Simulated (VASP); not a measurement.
# The band structure of GaN

GaN in the hexagonal space group P6₃mc, with a = 3.157 Å and c = 5.148 Å. The bands below were computed with LDA in VASP (10 × 10 × 5 k-points). Zero is the top of the valence band.

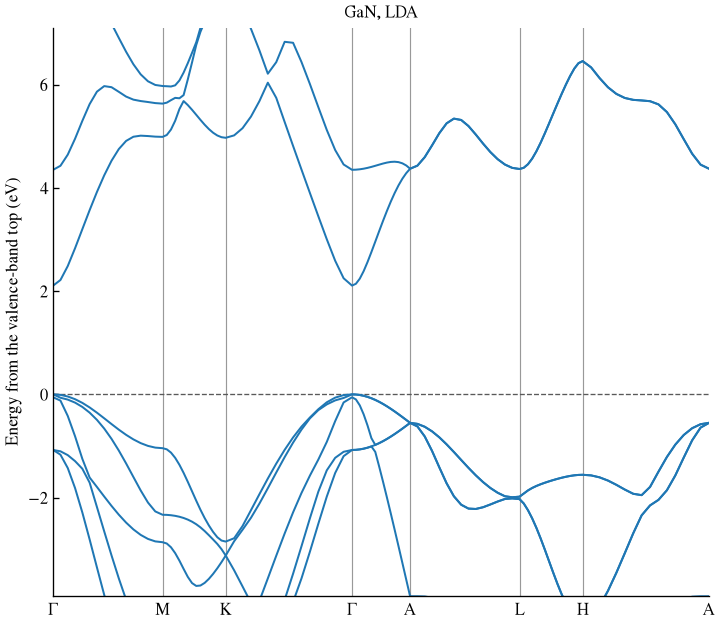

Both band edges lie at Γ on this path. The gap is 2.11 eV and direct on this path, to within 0.01 eV. LDA as a rule gives too small a gap, so the measured one is probably larger.

| point | highest filled (eV) | lowest empty (eV) | difference (eV) |
| --- | --- | --- | --- |
| Γ | 0.00 | 2.11 | 2.11 |
| M | −1.04 | 4.99 | 6.03 |
| K | −2.85 | 4.97 | 7.82 |
| A | −0.55 | 4.37 | 4.92 |
| L | −1.98 | 4.37 | 6.35 |
| H | −1.56 | 6.46 | 8.01 |

The run (VASP, SCF and bands, LDA, GaN, 4 atoms, k-mesh 10×10×5, cutoff 520 eV) took 82 s on 4 MPI ranks of AMD EPYC 7R43 (Zen 3), shared host.
